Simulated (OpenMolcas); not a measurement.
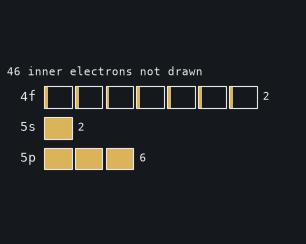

Fig. 1: The outer shells of the leading configuration of the lowest level: a box for each of the 2l + 1 orbitals, shaded by the share of the shell that is filled, with the electron count at the right.

Multiconfigurational calculation for Pr³⁺

Pr³⁺, among 8 point charges of −0.5 e at 2.61 Å, cube (Oh), whose field is part of the energies. Computed at this level: state-averaged CASSCF, active space 2 electrons in the shell 4f, basis ANO-RCC-VTZP, DKH2 scalar Hamiltonian, spin-orbit coupling by RASSI with atomic mean-field integrals (OpenMolcas).

## Input
```
&GATEWAY
Coord
1

Pr 0.0 0.0 0.0
Basis=ANO-RCC-VTZP
Group=XYZ
NoMove
AngMom=0.0 0.0 0.0
AMFI
XField
4 Angstrom 0
1.506884 1.506884 1.506884 -0.500000
1.506884 1.506884 -1.506884 -0.500000
1.506884 -1.506884 1.506884 -0.500000
1.506884 -1.506884 -1.506884 -0.500000
&SEWARD
&RASSCF
FileOrb=start.orb
Symmetry=1
Spin=3
nActEl=2 0 0
Inactive=15 12
Ras2=0 7
CIRoot=21 21 1
SDav=21
CIMx=300
Iter=120 100
PrWF=0.3
OrbListing=Nothing
MaxOrb=0
>>> COPY $Project.JobIph JOB001
&RASSCF
FileOrb=start.orb
Symmetry=1
Spin=1
nActEl=2 0 0
Inactive=15 12
Ras2=0 7
CIRoot=28 28 1
SDav=28
CIMx=300
Iter=120 100
PrWF=0.3
OrbListing=Nothing
MaxOrb=0
CIOnly
>>> COPY $Project.JobIph JOB002
&RASSI
NrOfJobIphs=2 21 27
1 2 3 4 5 6 7 8 9 10 11 12 13 14 15 16 17 18 19 20 21
1 2 3 4 5 6 7 8 9 10 11 12 13 14 15 16 17 18 19 20 21 22 23 24 25 26 27
IphNames
JOB001
JOB002
EJob
SpinOrbit
DIPRint=1.0
SOCoupling=1000.0
Subsets=2
Property=9
'ANGMOM' 1 'ANGMOM' 2 'ANGMOM' 3 'MLTPL  1' 1 'MLTPL  1' 2 'MLTPL  1' 3
'AMFI' 1 'AMFI' 2 'AMFI' 3
SOProperty=3
'ANGMOM' 1 'ANGMOM' 2 'ANGMOM' 3
```

The file start.orb holds starting orbitals from an earlier step. A driver script formed the levels outside the program, from RASSI's spin-orbit matrix and the active-space energies, averaged over the components of each term or state.

Hardware: 1 CPU thread, shared host.

## Output (extracts)
```
--- SEWARD ---
Basis set label: PR.ANO-RCC...8S7P5D3F2G1H.

      Electronic valence basis set:
      ------------------
      Associated Effective Charge  59.000000 au
      Associated Actual Charge     59.000000 au
      Nuclear Model: Point charge

      Shell  nPrim  nBasis  Cartesian Spherical Contaminant
         s      25       8        X
         p      22       7        X
         d      15       5                 X
         f      11       3                 X
         g       4       2                 X
         h       2       1                 X
                  Relativistic Douglas-Kroll-Hess integrals:
                    - DKH order of Hamiltonian: 2
                    - DKH order of Properties : 0
                  Atomic mean-field integrals
--- RASSCF ---
Wave function specifications:
      -----------------------------

      Number of closed shell electrons          54
      Number of electrons in active shells       2
      Max number of holes in RAS1 space          0
      Max nr of electrons in RAS3 space          0
      Number of inactive orbitals               27
      Number of active orbitals                  7
      Number of secondary orbitals              70
      Spin quantum number                      1.0
      State symmetry                             1
Orbital specifications:
      -----------------------

      Symmetry species                           1   2
                                                ag  au
      Frozen orbitals                            0   0
      Inactive orbitals                         15  12
      Active orbitals                            0   7
      RAS1 orbitals                              0   0
      RAS2 orbitals                              0   7
      RAS3 orbitals                              0   0
      Secondary orbitals                        36  34
      Deleted orbitals                           0   0
      Number of basis functions                 51  53
      Number of CSFs                            21
      Number of root(s) required                21
      Iter CI   SX   CI       RASSCF       Energy    max ROT     max BLB   max BLB  Level Ln srch  Step   QN
          iter iter root      energy       change     param      element    value   shift minimum  type update
 Nr of preliminary CI iterations:   1
      Total energies have been shifted. Add                -9000.00 au
        1   1   11    0  -230.83450066    0.00E+00  -8.24E-02   10  23 2 -1.75E-01*  0.24   0.00    SX    NO
        2   1   11    0  -230.88375667   -4.93E-02* -4.01E-02   12  26 1  6.39E-02*  0.46   0.00    SX    NO
        3   1   11    0  -230.89062979   -6.87E-03* -1.26E-02   10  24 1 -2.08E-02*  0.39   0.00    SX    NO
        4   1   10    0  -230.89151339   -8.84E-04* -6.02E-03   12  26 1  8.90E-03*  0.42   0.00    SX    NO
        5   1   10    0  -230.89165169   -1.38E-04* -1.46E-03   10  24 1 -3.38E-03*  0.41   0.73    QN   YES
        6   1    7    0  -230.89167571   -2.40E-05*  1.43E-04   10  20 2  4.92E-04*  0.41   1.04    QN   YES
        7   1    7    0  -230.89167606   -3.47E-07* -5.73E-05   10  20 2  1.32E-04*  0.41   1.35    QN   YES
        8   1    5    0  -230.89167609   -3.35E-08*  2.61E-05   12  16 2 -1.60E-05   0.41   0.99    QN   YES
        9   1    5    0  -230.89167609   -7.55E-10  -6.29E-06   12  16 2 -7.85E-06   0.41   0.89    QN   YES
      Convergence after  9 iterations
       10   1    5    0  -230.89167609   -2.24E-10  -6.29E-06   12  16 2 -3.32E-06   0.41   0.89    QN   YES
      Natural orbitals and occupation numbers for root  1
      sym 2:  -0.000000   0.027416   0.362601   0.609983   0.027416   0.362601   0.609983
      Natural orbitals and occupation numbers for root  2
      sym 2:   0.612782   0.029652   0.357566  -0.000000   0.612782   0.029652   0.357566
      Natural orbitals and occupation numbers for root  3
      sym 2:   0.608419   0.026290   0.026290   0.608419   0.365290   0.365290  -0.000000
::    RASSCF root number  1 Total energy:  -9230.91917866
::    RASSCF root number  2 Total energy:  -9230.91917866
::    RASSCF root number  3 Total energy:  -9230.91917866
::    RASSCF root number  4 Total energy:  -9230.91914712
::    RASSCF root number  5 Total energy:  -9230.91914712
::    RASSCF root number  6 Total energy:  -9230.91871953
::    RASSCF root number  7 Total energy:  -9230.91871953
::    RASSCF root number  8 Total energy:  -9230.91871953
::    RASSCF root number  9 Total energy:  -9230.91869465
::    RASSCF root number 10 Total energy:  -9230.91869465
::    RASSCF root number 11 Total energy:  -9230.91869465
::    RASSCF root number 12 Total energy:  -9230.89199598
::    RASSCF root number 13 Total energy:  -9230.89169294
::    RASSCF root number 14 Total energy:  -9230.89169294
::    RASSCF root number 15 Total energy:  -9230.89169294
::    RASSCF root number 16 Total energy:  -9230.89154668
::    RASSCF root number 17 Total energy:  -9230.89154668
::    RASSCF root number 18 Total energy:  -9230.89154668
::    RASSCF root number 19 Total energy:  -9230.79180344
::    RASSCF root number 20 Total energy:  -9230.79180344
::    RASSCF root number 21 Total energy:  -9230.79180344
--- RASSCF ---
Wave function specifications:
      -----------------------------

      Number of closed shell electrons          54
      Number of electrons in active shells       2
      Max number of holes in RAS1 space          0
      Max nr of electrons in RAS3 space          0
      Number of inactive orbitals               27
      Number of active orbitals                  7
      Number of secondary orbitals              70
      Spin quantum number                      0.0
      State symmetry                             1
Orbital specifications:
      -----------------------

      Symmetry species                           1   2
                                                ag  au
      Frozen orbitals                            0   0
      Inactive orbitals                         15  12
      Active orbitals                            0   7
      RAS1 orbitals                              0   0
      RAS2 orbitals                              0   7
      RAS3 orbitals                              0   0
      Secondary orbitals                        36  34
      Deleted orbitals                           0   0
      Number of basis functions                 51  53
      Number of CSFs                            28
      Number of root(s) required                28
      Iter CI   SX   CI       RASSCF       Energy    max ROT     max BLB   max BLB  Level Ln srch  Step   QN
          iter iter root      energy       change     param      element    value   shift minimum  type update
 Nr of preliminary CI iterations:   1
        1   1    0    0 -9230.82763369    0.00E+00   0.00E+00   16  32 2 -4.86E-03*  0.00   0.00    SX    NO
      Natural orbitals and occupation numbers for root  1
      sym 2:   0.290511   0.127683   0.714730   0.008110   0.024702   0.002289   0.831975
      Natural orbitals and occupation numbers for root  2
      sym 2:   0.017661   0.000221   0.212237   0.774712   0.157598   0.025914   0.811657
      Natural orbitals and occupation numbers for root  3
      sym 2:   0.739737   0.027623   0.133909   0.826924   0.001227   0.259023   0.011556
::    RASSCF root number  1 Total energy:  -9230.88814091
::    RASSCF root number  2 Total energy:  -9230.88814091
::    RASSCF root number  3 Total energy:  -9230.88814091
::    RASSCF root number  4 Total energy:  -9230.88798130
::    RASSCF root number  5 Total energy:  -9230.88798130
::    RASSCF root number  6 Total energy:  -9230.88775442
::    RASSCF root number  7 Total energy:  -9230.88775442
::    RASSCF root number  8 Total energy:  -9230.88775442
::    RASSCF root number  9 Total energy:  -9230.88743934
::    RASSCF root number 10 Total energy:  -9230.82323635
::    RASSCF root number 11 Total energy:  -9230.82323635
::    RASSCF root number 12 Total energy:  -9230.82267245
::    RASSCF root number 13 Total energy:  -9230.82267245
::    RASSCF root number 14 Total energy:  -9230.82267245
::    RASSCF root number 15 Total energy:  -9230.80287341
::    RASSCF root number 16 Total energy:  -9230.80287341
::    RASSCF root number 17 Total energy:  -9230.80284544
::    RASSCF root number 18 Total energy:  -9230.80284544
::    RASSCF root number 19 Total energy:  -9230.80284544
::    RASSCF root number 20 Total energy:  -9230.80277116
::    RASSCF root number 21 Total energy:  -9230.80230052
::    RASSCF root number 22 Total energy:  -9230.80230052
::    RASSCF root number 23 Total energy:  -9230.80230052
::    RASSCF root number 24 Total energy:  -9230.80220136
::    RASSCF root number 25 Total energy:  -9230.80220136
::    RASSCF root number 26 Total energy:  -9230.80220136
::    RASSCF root number 27 Total energy:  -9230.80210152
::    RASSCF root number 28 Total energy:  -9230.63550388
--- RASSI ---
SPIN-FREE ENERGIES:
  (Shifted by EMIN (a.u.) =      -9230.9191786625)

 SF State       Relative EMIN(au)   Rel lowest level(eV)    D:o, cm**(-1)      L_eff

     1             0.0000000000        0.0000000000              0.0000         5.0
     2             0.0000000000        0.0000000000              0.0000         5.0
     3             0.0000000000        0.0000000000              0.0000         5.0
     4             0.0000315435        0.0008583413              6.9230         5.0
     5             0.0000315435        0.0008583413              6.9230         5.0
     6             0.0004591368        0.0124937492            100.7689         5.0
     7             0.0004591368        0.0124937492            100.7689         5.0
     8             0.0004591368        0.0124937492            100.7689         5.0
     9             0.0004840121        0.0131706397            106.2284         5.0
    10             0.0004840121        0.0131706397            106.2284         5.0
    11             0.0004840121        0.0131706397            106.2284         5.0
    12             0.0271826863        0.7396785772           5965.9101         3.0
    13             0.0274857207        0.7479245616           6032.4184         3.0
    14             0.0274857207        0.7479245616           6032.4184         3.0
    15             0.0274857207        0.7479245616           6032.4184         3.0
    16             0.0276319828        0.7519045579           6064.5192         3.0
    17             0.0276319828        0.7519045579           6064.5192         3.0
    18             0.0276319828        0.7519045579           6064.5192         3.0
    22             0.0310377542        0.8445803175           6811.9997         4.0
    23             0.0310377542        0.8445803175           6811.9997         4.0
    24             0.0310377542        0.8445803175           6811.9997         4.0
    25             0.0311973594        0.8489233970           6847.0290         4.0
    26             0.0311973594        0.8489233970           6847.0290         4.0
    27             0.0314242459        0.8550972930           6896.8248         4.0
    28             0.0314242459        0.8550972930           6896.8248         4.0
    29             0.0314242459        0.8550972930           6896.8248         4.0
    30             0.0317393213        0.8636709300           6965.9758         4.0
    31             0.0959423113        2.6107232900          21056.9034         2.0
    32             0.0959423113        2.6107232900          21056.9034         2.0
    33             0.0965062165        2.6260679327          21180.6663         2.0
    34             0.0965062165        2.6260679327          21180.6663         2.0
    35             0.0965062165        2.6260679327          21180.6663         2.0
    36             0.1163052506        3.1648270956          25526.0520         6.0
    37             0.1163052506        3.1648270956          25526.0520         6.0
    38             0.1163332233        3.1655882716          25532.1913         6.0
    39             0.1163332233        3.1655882716          25532.1913         6.0
    40             0.1163332233        3.1655882716          25532.1913         6.0
    41             0.1164075042        3.1676095590          25548.4941         6.0
    42             0.1168781465        3.1804163892          25651.7881         6.0
    43             0.1168781465        3.1804163892          25651.7881         6.0
Eigenvalues of complex Hamiltonian:
   -----------------------------------
  (Shifted by EMIN (a.u.) =      -9230.9191786625)

 SO State       Relative EMIN(au)   Rel lowest level(eV)    D:o, cm**(-1)     J-value

     1            -0.0122381275        0.0000000000              0.0000         3.1
     2            -0.0122381275        0.0000000000              0.0000         3.2
     3            -0.0122381275        0.0000000000              0.0000         3.2
     4            -0.0119064253        0.0090260776             72.8002         2.9
     5            -0.0119064253        0.0090260775             72.8002         3.5
     6            -0.0118620424        0.0102337984             82.5412         3.8
     7            -0.0118620424        0.0102337988             82.5412         1.7
     8            -0.0118620424        0.0102337987             82.5412         3.7
     9            -0.0118017541        0.0118743247             95.7729         3.2
    10            -0.0017651898        0.2849831531           2298.5441         4.2
    11            -0.0017651898        0.2849831532           2298.5441         3.5
    12            -0.0017651898        0.2849831531           2298.5441         4.2
    13            -0.0017331472        0.2858550778           2305.5767         3.7
    14            -0.0017331472        0.2858550776           2305.5767         4.3
    15            -0.0014873330        0.2925440221           2359.5267         4.6
    16            -0.0014873330        0.2925440221           2359.5267         3.7
    17            -0.0014873330        0.2925440224           2359.5267         3.7
    18            -0.0014474681        0.2936288009           2368.2760         4.8
    19            -0.0014474681        0.2936288010           2368.2760         3.6
    20            -0.0014474681        0.2936288013           2368.2760         3.5
    21             0.0091242476        0.5812998415           4688.4994         4.8
    22             0.0091827477        0.5828917106           4701.3387         4.7
    23             0.0091827477        0.5828917106           4701.3387         4.9
    24             0.0091827477        0.5828917106           4701.3387         4.8
    25             0.0092225638        0.5839751611           4710.0773         4.4
    26             0.0092225638        0.5839751610           4710.0773         5.6
    27             0.0092225638        0.5839751610           4710.0773         4.3
    28             0.0095687318        0.5933948714           4786.0524         4.1
    29             0.0095687318        0.5933948711           4786.0524         5.5
    30             0.0095746564        0.5935560875           4787.3527         2.1
    31             0.0095746564        0.5935560874           4787.3527         5.7
    32             0.0095746563        0.5935560870           4787.3527         5.8
    33             0.0095871186        0.5938952031           4790.0879         4.8
    34             0.0189377918        0.8483399827           6842.3234         1.8
    35             0.0189377918        0.8483399828           6842.3234         1.8
    36             0.0189377918        0.8483399827           6842.3234         1.0
    37             0.0190505304        0.8514077552           6867.0667         1.6
    38             0.0190505304        0.8514077551           6867.0667         1.5
    39             0.0254282874        1.0249553641           8266.8225         3.2
    40             0.0254282874        1.0249553641           8266.8225         2.8
    41             0.0254282874        1.0249553641           8266.8225         2.8
Weights of the five most important spin-orbit-free states for each spin-orbit state.

 SO State  Total energy (au)           Spin-free states, spin, and weights
 -------------------------------------------------------------------------------------------------------
    1        -0.012238       5 1.0  0.2617    2 1.0  0.2446    3 1.0  0.2414    1 1.0  0.1168    4 1.0  0.1093
    2        -0.012238       3 1.0  0.2948    5 1.0  0.1918    1 1.0  0.1869    4 1.0  0.1793    2 1.0  0.1212
    3        -0.012238       1 1.0  0.2992    4 1.0  0.2680    2 1.0  0.2371    5 1.0  0.1031    3 1.0  0.0667
    4        -0.011906      11 1.0  0.3422    2 1.0  0.1421    9 1.0  0.1170    3 1.0  0.1003    6 1.0  0.0893
    5        -0.011906      10 1.0  0.2776    9 1.0  0.2462    1 1.0  0.1547    8 1.0  0.0995    3 1.0  0.0752
    6        -0.011862       9 1.0  0.2064   10 1.0  0.2048    6 1.0  0.1824    7 1.0  0.1732    4 1.0  0.1683
    7        -0.011862      11 1.0  0.2083    8 1.0  0.1796    7 1.0  0.1729    9 1.0  0.1717    5 1.0  0.1155
    8        -0.011862      11 1.0  0.2028    8 1.0  0.1760   10 1.0  0.1753    6 1.0  0.1701    5 1.0  0.1377
    9        -0.011802       8 1.0  0.3102    7 1.0  0.3102    6 1.0  0.3102   30 0.0  0.0248    3 1.0  0.0146
   10        -0.001765       4 1.0  0.4373    2 1.0  0.1698    3 1.0  0.1696   10 1.0  0.0505    9 1.0  0.0468
   11        -0.001765       5 1.0  0.3180    1 1.0  0.1761    4 1.0  0.1533    3 1.0  0.1456   11 1.0  0.0502
   12        -0.001765       5 1.0  0.3550    1 1.0  0.1633    2 1.0  0.1519    4 1.0  0.1163   11 1.0  0.0471
```

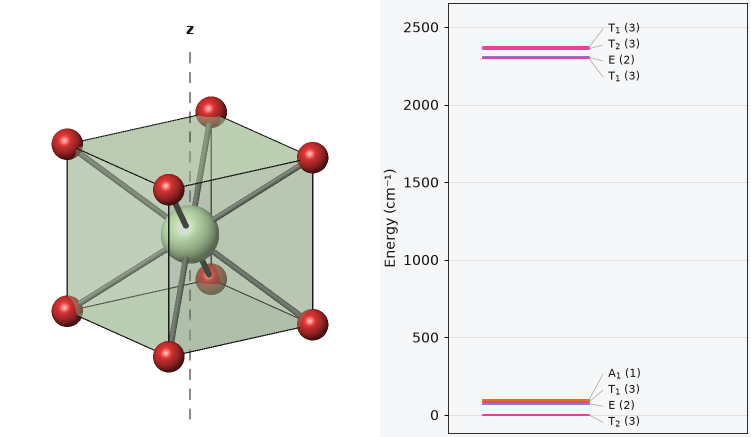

Fig. 2: Pr³⁺ (4f²) among 8 point charges of −0.5 e at 2.61 Å, arranged as: cube (Oh), with its levels. Labels give the representation in O, Td, D4 or D3 as the site allows (double group for half-integer spin) where it could be assigned and, in brackets, the degeneracy; spin-free states, where drawn, share the zero of the spin-orbit levels. The ground level is T₂, 3-fold degenerate, 97 % from states of spin multiplicity 3 (of the 28 states of multiplicity 1, 27 enter the spin-orbit step), effective J = 4.00, with |mJ| = 3 the largest share (58 %). The next level lies at 73 cm⁻¹ (E). The lowest J multiplet spreads over 96 cm⁻¹.

## Results in brief

```
                                 quantity                value
                                  outcome            converged
      energy of the lowest spin-free term  −9230.91918 hartree
    energy of the lowest spin-orbit level  −9230.93142 hartree
largest spread among components of a term             0.0 cm⁻¹
                                wall time                 11 s
```

## Remarks

Without dynamic correlation the splittings between terms come out too large, often by 20 to 50 %. Limits: point charges have no covalency.
